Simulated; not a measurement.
**Single-point calculation, with input and output: Ge2Sb2Te5**

System: Ge2Sb2Te5 (P-3m1, 9 atoms in the cell).
Method: DFT PBEsol, scalar-relativistic, plane waves, PAW, PAW set soft_1, no spin polarisation.

The structure derives from a Materials Project entry. Figures and captions count atoms from 1; the log counts them from 0 in places.

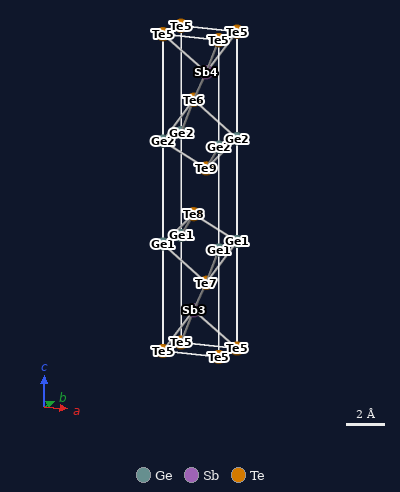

*The input geometry (ball-and-stick view of the cell of the calculation, seen slightly off an axis; atoms are numbered from 1 in the order of the input).*

Near neighbours in the crystal (not all of them lie inside the picture): Ge has 6 Te at 2.73 to 3.09 Å; Sb has 6 Te at 2.91 to 3.07 Å; Te has 6 Sb at 3.07 Å; Te has 3 Ge at 3.09 Å and 3 Sb at 2.91 Å; Te has 3 Ge at 2.73 Å.

### Input file
```yaml
crystal:
  lattice:
    - [4.0763, 0.0, 0.0]
    - [-2.03815, 3.5301793534, 0.0]
    - [0.0, 0.0, 16.845]
  atoms:
    - { symbol: Ge, position: [0.0, 0.0, 0.3377431858] }
    - { symbol: Ge, position: [0.0, 0.0, 0.6622568142] }
    - { symbol: Sb, position: [0.3333333333, 0.6666666667, 0.1166512047] }
    - { symbol: Sb, position: [0.6666666667, 0.3333333333, 0.8833487953] }
    - { symbol: Te, position: [0.0, 0.0, 0.0] }
    - { symbol: Te, position: [0.3333333333, 0.6666666667, 0.7813977855] }
    - { symbol: Te, position: [0.6666666667, 0.3333333333, 0.2186022145] }
    - { symbol: Te, position: [0.3333333333, 0.6666666667, 0.420221294] }
    - { symbol: Te, position: [0.6666666667, 0.3333333333, 0.579778706] }
basis:
  ecutwfc: 420
kpoints:
  mp_grid: { grid: [9, 9, 2] }
hamiltonian:
  xc: pbesol
  pseudopotentials: { kind: paw, paw: { folder: soft_1 } }
scf:
  occupations: { method: gaussian, width: 0.03 }
output:
  forces: true
  stress: true
  eigenvalues: true
  write_density: true
  write_potential: true
  elf: true
  volumetric_format: npy
```

Launch command:
```bash
dft run input.yaml --threads 2 --pin off --max-ram 4096MiB --backend cpu --events-out ev --progress --plain --runs-dir out
```

### The program's output
```
Warning: [file] the record states the generating functional pbe (its physics header spells it `PBE`), which answers neither for hamiltonian.xc's functional nor for the pbesol family's — results may be inconsistent (PPs are generated against a specific XC)
Warning: [file] the record states the generating functional pbe (its physics header spells it `PBE`), which answers neither for hamiltonian.xc's functional nor for the pbesol family's — results may be inconsistent (PPs are generated against a specific XC)
Warning: [file] the record states the generating functional pbe (its physics header spells it `PBE`), which answers neither for hamiltonian.xc's functional nor for the pbesol family's — results may be inconsistent (PPs are generated against a specific XC)
Engine: dft, aarch64-unknown-linux-gnu
Pseudopotentials: kind: paw
Pseudopotential: Ge, paw, valence charge 14, recommended cutoff 420 eV (normal), [file]
Pseudopotential: Sb, paw, valence charge 15, recommended cutoff 420 eV (normal), [file]
Pseudopotential: Te, paw, valence charge 16, recommended cutoff 420 eV (normal), [file]
Functional definition: PBEsol
  exchange = pbesol_x
  correlation = pbesol_c
Crystal: 9 atoms, lattice volume = 242.401 Å³
Basis set: ecut = 420 eV, 4713 PW (Γ), exchange–correlation on 60×60×240 points (8 copies of the dense FFT grid, shifted against one another)
Bands: 83, of which v1, the nominal top of the filled ones, is band 69 counted from 1 (68 counted from 0)
Symmetry: 12 space group operations
Space group: P-3m1 (ITA 164), of the structure as read, at distance tolerance 6.2e-5 Å
k-points: 24 of 162
Non-local potential: Ge, projectors of the file, l = 0: 2, l = 1: 2, l = 2: 3, l = 3: 1
Non-local potential: Sb, projectors of the file, l = 0: 2, l = 1: 2, l = 2: 2, l = 3: 1
Non-local potential: Te, projectors of the file, l = 0: 2, l = 1: 2, l = 2: 2, l = 3: 1
PAW form: soft (Blöchl's): semilocal exchange-correlation on the pseudo side does not see the compensation charge
PAW frozen core: Ge, regenerated for the run's functional, and the local potential with it (the file was generated under x = pbe(κ = 0.804, μ = 0.2195149727645171), c = pbe(β = 0.06672455060314922))
PAW frozen core: Sb, regenerated for the run's functional, and the local potential with it (the file was generated under x = pbe(κ = 0.804, μ = 0.2195149727645171), c = pbe(β = 0.06672455060314922))
PAW frozen core: Te, regenerated for the run's functional, and the local potential with it (the file was generated under x = pbe(κ = 0.804, μ = 0.2195149727645171), c = pbe(β = 0.06672455060314922))
PAW one-centre angular grid: Ge, 590 points (default); XC on 64 Gauss nodes
PAW one-centre angular grid: Sb, 590 points (default); XC on 64 Gauss nodes
PAW one-centre angular grid: Te, 590 points (default); XC on 64 Gauss nodes
Initial density: superposition of atomic densities (chi_scale 0.1, normalization cell, long waves kept (reshape's long-wave potential 0.06 eV rms))
Initial wavefunctions: pseudopotential atomic-orbital guess
Functional: x = pbesol(κ = 0.804, μ = 0.12345679012345678), c = pbesol(β = 0.046)
SCF iter   1: F=—  HF=-55832.173405 eV  |F-HF|=—  |Δ(HF+E_count)|=         —  Δρ=1.68e-2  dr2=3.25e0  ethr=3.10e-3  ⟨swp⟩=6.4  Hψ=7645  notcnv=0  defer=8
preconditioner: auto → Resta (q_TF=auto, 2.484 Å⁻¹)  ε∞=4.5  [insulator: Δε(μ)=0.087 eV  Ē_g=8.817 eV  σ=0.030 eV  W_gap=0.67  n_scr=66 (ndim 8)  ℏωp=16.5 eV  f_vac=0.001  D(μ)=1.27/eV (n_scr^D=4)  ε∞_Penn≈4.5]
SCF iter   2: F=—  HF=-55831.912908 eV  |F-HF|=—  |Δ(HF+E_count)|=   2.60e-1  Δρ=9.95e-3  dr2=3.18e-1  ethr=2.35e-3  ⟨swp⟩=2.2  Hψ=2408  notcnv=0  defer=170
preconditioner: auto → Kerker (q_TF=auto, 2.484 Å⁻¹)  [metal: Δε(μ)=0.013 eV  Ē_g=8.812 eV  σ=0.030 eV  W_gap=0.24  n_scr=66 (ndim 8)  ℏωp=16.5 eV  f_vac=0.002  D(μ)=1.47/eV (n_scr^D=4)]
SCF iter   3: F=—  HF=-55831.879583 eV  |F-HF|=—  |Δ(HF+E_count)|=   3.33e-2  Δρ=5.71e-3  dr2=1.24e-1  ethr=2.31e-4  ⟨swp⟩=2.0  Hψ=1982  notcnv=0  defer=186
SCF iter   4: F=—  HF=-55831.860561 eV  |F-HF|=—  |Δ(HF+E_count)|=   1.90e-2  Δρ=1.13e-3  dr2=7.05e-3  ethr=8.96e-5  ⟨swp⟩=2.9  Hψ=2857  notcnv=0  defer=186
SCF iter   5: F=—  HF=-55831.858313 eV  |F-HF|=—  |Δ(HF+E_count)|=   2.25e-3  Δρ=6.31e-4  dr2=1.95e-3  ethr=5.11e-6  ⟨swp⟩=2.0  Hψ=2671  notcnv=0  defer=186
SCF iter   6: F=—  HF=-55831.858259 eV  |F-HF|=—  |Δ(HF+E_count)|=   5.43e-5  Δρ=2.23e-4  dr2=3.58e-4  ethr=1.41e-6  ⟨swp⟩=2.0  Hψ=2760  notcnv=0  defer=186
SCF iter   7: F=—  HF=-55831.858268 eV  |F-HF|=—  |Δ(HF+E_count)|=   8.56e-6  Δρ=7.49e-5  dr2=4.20e-5  ethr=2.59e-7  ⟨swp⟩=2.0  Hψ=2619  notcnv=0  defer=186
SCF iter   8: F=—  HF=-55831.858304 eV  |F-HF|=—  |Δ(HF+E_count)|=   3.64e-5  Δρ=2.90e-5  dr2=7.01e-6  ethr=3.04e-8  ⟨swp⟩=2.8  Hψ=3217  notcnv=0  defer=186
SCF iter   9: F=—  HF=-55831.858304 eV  |F-HF|=—  |Δ(HF+E_count)|=   9.72e-8  Δρ=1.10e-5  dr2=1.06e-6  ethr=5.08e-9  ⟨swp⟩=2.0  Hψ=2624  notcnv=0  defer=186
SCF iter  10: F=—  HF=-55831.858304 eV  |F-HF|=—  |Δ(HF+E_count)|=   2.94e-8  Δρ=4.89e-6  dr2=1.83e-7  ethr=7.69e-10  ⟨swp⟩=2.0  Hψ=2822  notcnv=0  defer=186
SCF iter  11: F=-55831.858304 eV  HF=-55831.858304 eV  |F-HF|=1.39e-8  |Δ(HF+E_count)|=   5.51e-9  Δρ=1.89e-6  dr2=1.64e-8  ethr=7.25e-11  ⟨swp⟩=16.9  Hψ=16635  notcnv=0
SCF 1 converged in 11 iterations: F = -55831.858304 eV  dr2 = 1.64e-8
  greatest PAW one-centre occupation: 0.998 electrons in one spin orbital (limit 2), on the Ge atom at site 1 (counted from 0), in its partial waves of l = 2
```

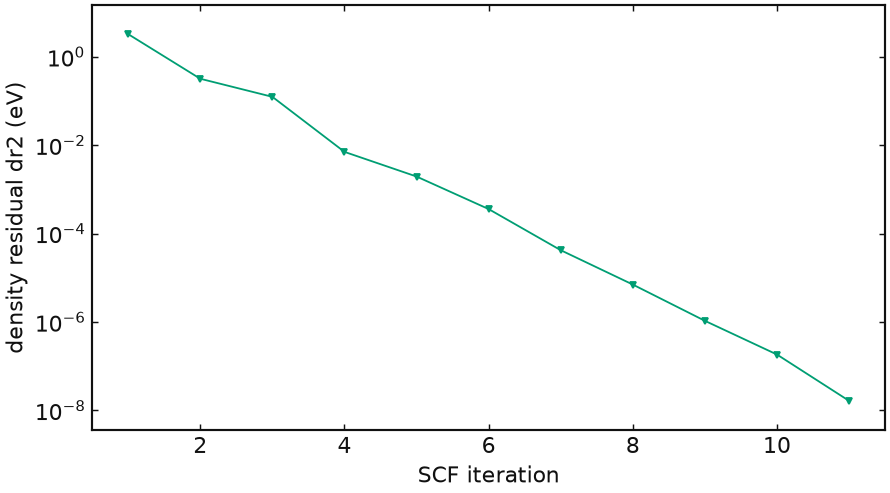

*Convergence of the self-consistent field: density residual dr2 against the SCF iteration.*

The residual falls at every step.

```
SCF converged after 11 iterations
Free energy (F): -55831.858304 eV
Harris-Foulkes:  -55831.858304 eV  (|F-HF|=1.39e-8)
Internal energy: -55831.857751 eV  (E = F + TS)
E sigma→0 (E₀):  -55831.858028 eV
Entropy (-TS):   -0.000553 eV (-0.061 meV/atom)
Fermi energy:    11.161204 eV
--- Per-component energies (eV) ---
  E_band       = -1723.427824
  E_kinetic    = 1381.930561
  E_local      = -14745.693472  (includes V_loc(G=0)·N_el)
  E_nonlocal   = 1552.652284
  E_hartree    = 7084.751765
  E_xc         = -954.813817
  E_vxc        = -831.818135  (∫ρ·V_xc dr)
  E_paw        = -35831.737321  (= ΣΔE_a)
  E_vpaw       = -3250.006797  (= ΣTr[D̂ρ^β])
  E_aug_tail   = 0.000719  (compensation charges beyond the density's cutoff)
  E_ewald      = -14323.322113
  E_core_change = 4.373642  (= ΣΔE_core)
  E_smearing   = -0.000553  (= −TS)
  E_closure    = 0.000000  (closes the sum)
  Σ components = -55831.858304   (vs F -55831.858304, Δ=0.00e0)
--- Forces (eV/Å), atoms counted from 1 ---
  atom   1  Ge    -0.00000000     0.00000000    -0.30634046
  atom   2  Ge     0.00000000    -0.00000000     0.30634046
  atom   3  Sb    -0.00000000     0.00000000    -0.19542454
  atom   4  Sb     0.00000000    -0.00000000     0.19542454
  atom   5  Te     0.00000000    -0.00000000     0.00000000
  atom   6  Te    -0.00000000     0.00000000    -0.48976935
  atom   7  Te     0.00000000    -0.00000000     0.48976935
  atom   8  Te     0.00000000    -0.00000000     0.36785453
  atom   9  Te    -0.00000000     0.00000000    -0.36785453
  max |Σ_I F_I| component: 1.85e-17 eV/Å
--- Stress (GPa, compression-positive) ---
        5.184493      -0.000000      -0.000000
        0.000000       5.184493      -0.000000
       -0.000000       0.000000       4.736752
  P = ⅓ Tr σ = 5.0352 GPa (50.352 kbar)
--- Band table (eV; the first three rows and the last of 24) ---
  k-point 0: bands = ["-26.4557", "-26.4557", "-26.4557", "-26.4557", "-26.4535", "-26.4534", "-26.4476", "-26.4476", "-26.4476", "-26.4476", "-26.2398", "-26.2288", "-26.2288", "-26.1863", "-26.1863", "-26.0903", "-26.0903", "-26.0886", "-26.0886", "-26.0685", "-26.0685", "-26.0629", "-26.0629", "-26.0587", "-26.0573", "-18.7122", "-18.7122", "-18.7108", "-18.7108", "-18.7069", "-18.7063", "-18.7027", "-18.7027", "-18.7023", "-18.7023", "-13.8423", "-13.8423", "-13.8423", "-13.8423", "-13.8261", "-13.8261", "-13.8261", "-13.8261", "-13.8218", "-13.8217", "-3.2879", "-2.8775", "-2.4333", "-1.6082", "-1.4128", "1.3705", "2.4878", "4.6055", "4.7665", "8.1319", "8.6784", "8.6784", "8.7764", "8.8194", "8.8194", "9.1889", "9.1889", "9.3246", "9.3246", "9.5625", "9.5625", "10.0265", "10.2897", "11.1372", "11.1372", "11.1834", "11.7559", "12.1374", "12.1374", "12.3954", "12.8662", "12.8662", "13.1559", "13.4643", "13.6273", "13.6273", "14.7477", "16.0844"]
  k-point 1: bands = ["-26.4557", "-26.4557", "-26.4557", "-26.4557", "-26.4534", "-26.4534", "-26.4476", "-26.4476", "-26.4476", "-26.4476", "-26.2398", "-26.2288", "-26.2288", "-26.1863", "-26.1863", "-26.0903", "-26.0903", "-26.0886", "-26.0886", "-26.0685", "-26.0685", "-26.0629", "-26.0629", "-26.0587", "-26.0573", "-18.7121", "-18.7121", "-18.7108", "-18.7108", "-18.7069", "-18.7063", "-18.7027", "-18.7027", "-18.7023", "-18.7023", "-13.8423", "-13.8423", "-13.8423", "-13.8423", "-13.8261", "-13.8261", "-13.8261", "-13.8261", "-13.8218", "-13.8217", "-3.2713", "-2.9522", "-2.1583", "-2.0375", "-1.1639", "1.1924", "2.9221", "3.7712", "5.4467", "7.6873", "8.6788", "8.6788", "8.8196", "8.8196", "9.1576", "9.1576", "9.4490", "9.4499", "9.4499", "9.4589", "9.4589", "9.5462", "10.4165", "11.1632", "11.2004", "11.2004", "11.7712", "11.9658", "11.9658", "12.4106", "13.0676", "13.2445", "13.2445", "13.3501", "13.3501", "13.5430", "14.7780", "15.8757"]
  k-point 2: bands = ["-26.4558", "-26.4558", "-26.4557", "-26.4556", "-26.4532", "-26.4532", "-26.4476", "-26.4476", "-26.4473", "-26.4473", "-26.2396", "-26.2289", "-26.2288", "-26.1863", "-26.1859", "-26.0903", "-26.0900", "-26.0886", "-26.0881", "-26.0687", "-26.0686", "-26.0633", "-26.0628", "-26.0584", "-26.0570", "-18.7129", "-18.7116", "-18.7115", "-18.7102", "-18.7063", "-18.7058", "-18.7030", "-18.7025", "-18.7024", "-18.7019", "-13.8428", "-13.8428", "-13.8418", "-13.8418", "-13.8264", "-13.8264", "-13.8261", "-13.8261", "-13.8214", "-13.8213", "-3.1574", "-2.7518", "-2.3118", "-1.4957", "-1.3202", "1.4230", "2.5201", "4.3720", "4.6009", "7.3801", "7.7807", "7.9068", "8.0516", "8.2262", "8.4671", "8.5076", "9.0407", "9.1535", "9.2198", "9.6668", "9.8537", "9.9384", "10.4902", "11.2168", "11.4077", "11.5590", "11.8832", "12.2164", "12.3904", "12.7962", "13.1530", "13.4847", "13.5769", "13.6342", "13.8390", "14.1299", "14.7991", "15.3954"]
  k-point 23: bands = ["-26.4562", "-26.4561", "-26.4560", "-26.4560", "-26.4515", "-26.4515", "-26.4459", "-26.4459", "-26.4458", "-26.4458", "-26.2379", "-26.2296", "-26.2296", "-26.1843", "-26.1843", "-26.0892", "-26.0871", "-26.0871", "-26.0859", "-26.0714", "-26.0673", "-26.0673", "-26.0620", "-26.0553", "-26.0553", "-18.7149", "-18.7149", "-18.7136", "-18.7117", "-18.7016", "-18.7016", "-18.7005", "-18.7002", "-18.7002", "-18.7002", "-13.8453", "-13.8453", "-13.8407", "-13.8407", "-13.8272", "-13.8272", "-13.8268", "-13.8268", "-13.8185", "-13.8185", "-0.7872", "-0.7872", "-0.5950", "-0.3213", "-0.3213", "0.8184", "0.8184", "1.9795", "2.0919", "4.9579", "5.1592", "5.1592", "5.9081", "5.9425", "5.9425", "6.6779", "6.6779", "7.0406", "8.4517", "8.4517", "9.0833", "9.1936", "9.1936", "9.4111", "12.2826", "12.2826", "12.5666", "13.2391", "13.3135", "13.3135", "15.6439", "15.6439", "15.7829", "15.8842", "16.0722", "16.0722", "16.5671", "16.5813"]
```

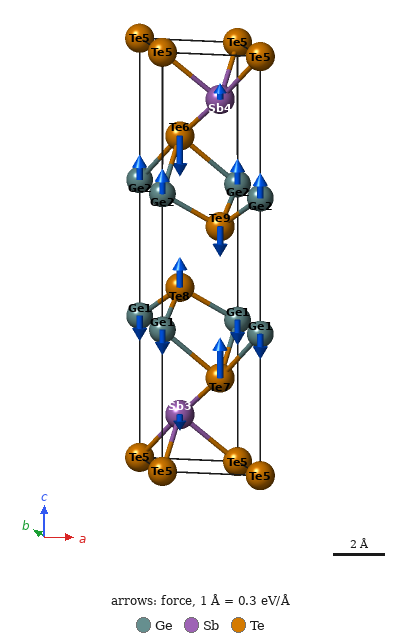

*Forces on the atoms as blue arrows (ball-and-stick view of the cell of the calculation, seen slightly off an axis; atoms are numbered from 1 in the order of the input).*

The largest act on Te6, Te7 (0.49 eV/Å); Te8, Te9 (0.37 eV/Å); Ge1, Ge2 (0.31 eV/Å); Sb3, Sb4 (0.20 eV/Å). The geometry is not a stationary point of this energy.

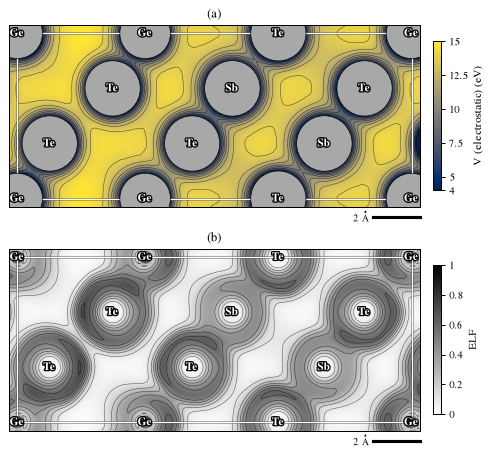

*(a) electrostatic potential (local pseudopotential plus Hartree) felt by an electron; (b) electron localisation function on the (110) plane of the conventional cell. Grey discs, where drawn, cover atomic cores.*

The section cuts through Ge, Sb and Te sites. Ge–Te (2.73 Å): the ELF is about 0.70 at the midpoint. Sb–Te (2.91 Å): the ELF is about 0.60 at the midpoint. Sb–Te (3.07 Å): the ELF is about 0.50 at the midpoint. Ge–Te (3.09 Å): the ELF peaks at about 0.60 in the valence shell of Te, 1.2 Å from its nucleus, and drops to about 0.40 between the two atoms. The strong features right at Ge lie inside the PAW spheres (semicore, d or f shells) and say nothing about bonding. Outside the cores the potential energy rises away from the atoms and is highest about 2.7 Å from the nearest atoms; outside the discs it spans about 11 eV, and its zero is arbitrary. In a PAW calculation such maps are meaningful between the atoms, not at the nuclei.

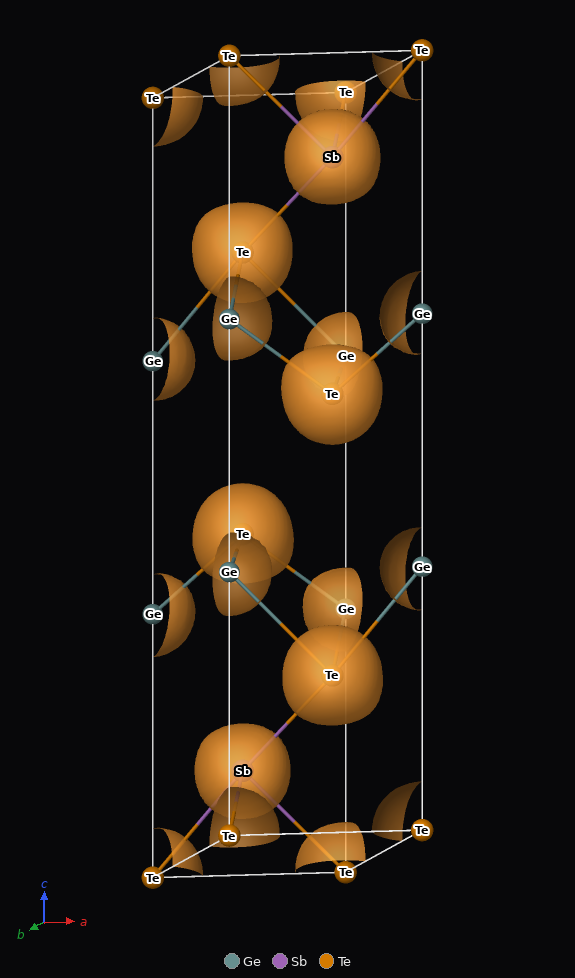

*Isosurface of the valence charge density (pseudo) at 0.5 e/Å³ (orange), seen at an oblique angle. Sticks mark near contacts. The outline is the cell set on symmetry axes.*

At this value the density breaks into separate islands; it holds about 75 % of the electrons treated as valence (semicore included). It is pinched off along the Ge–Te (2.73 Å), Sb–Te (2.91 Å), Sb–Te (3.07 Å) and Ge–Te (3.09 Å) contacts. On the grid the lowest density along these lines, outside the cores, is 0.38 e/Å³ (Ge–Te, 2.73 Å), 0.35 e/Å³ (Sb–Te, 2.91 Å), 0.27 e/Å³ (Sb–Te, 3.07 Å) and 0.2 e/Å³ (Ge–Te, 3.09 Å).

### Key numbers

```csv
quantity,value
outcome,converged
space group (tolerance 0.01 Å),P-3m1 (164)
electrons treated,138
free energy,−55831.8583 eV
Fermi energy,11.161 eV
gap on the k-point mesh,none (metallic)
pressure,5.04 GPa
largest force (length of the vector),0.490 eV/Å
hardware,"2 threads of Arm Neoverse N1, 98 GiB of memory available, shared host"
wall time,40 s (CPU time 74 s)
peak memory,0.74 GiB
```

### Notes

The program warns: the PAW datasets were made with another functional. The cell is under a pressure of 5.0 GPa at this level, so it is not at its equilibrium volume.
